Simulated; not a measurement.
# Vibrational modes of LiF

LiF (space group P6₃mc, No. 186), a = 3.029 Å and c = 4.649 Å. The arrows show how the atoms move in two of the vibrations at the zone centre; half a period later all arrows turn round. Modes computed with LDA by linear response (a plane-wave cutoff of 420 eV and 9 × 9 × 4 k-points).

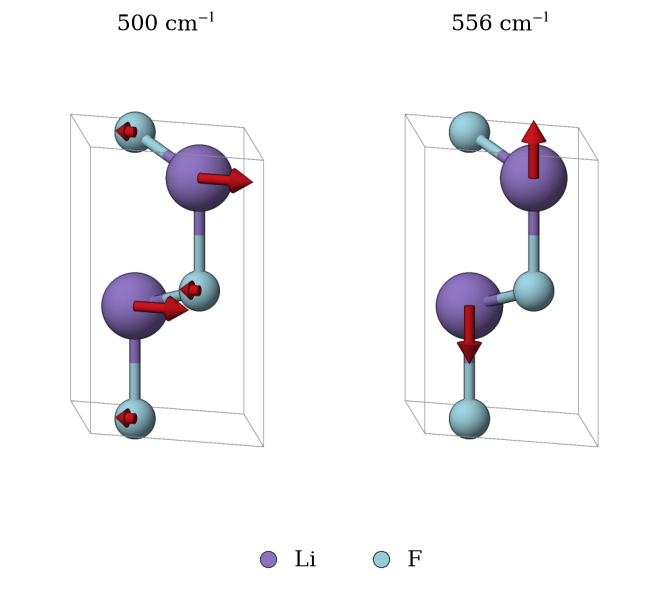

- The mode at 500 cm⁻¹ is twofold, so the motion can also point elsewhere; in it Li has 73 % of the kinetic energy. It absorbs infrared light.
- The mode at 556 cm⁻¹: only Li atoms move. It absorbs no infrared light.
- The electric field that a polar vibration sets up near the zone centre splits off a longitudinal mode at a higher frequency, which isn't drawn here.

LiF normally takes another structure (Fm3̄m).

Measured cost: 9.4 s on 4 threads of Arm Neoverse V1, shared host (DFPT phonons, LDA, LiF, 4 atoms, k-mesh 9×9×4, cutoff 420 eV).
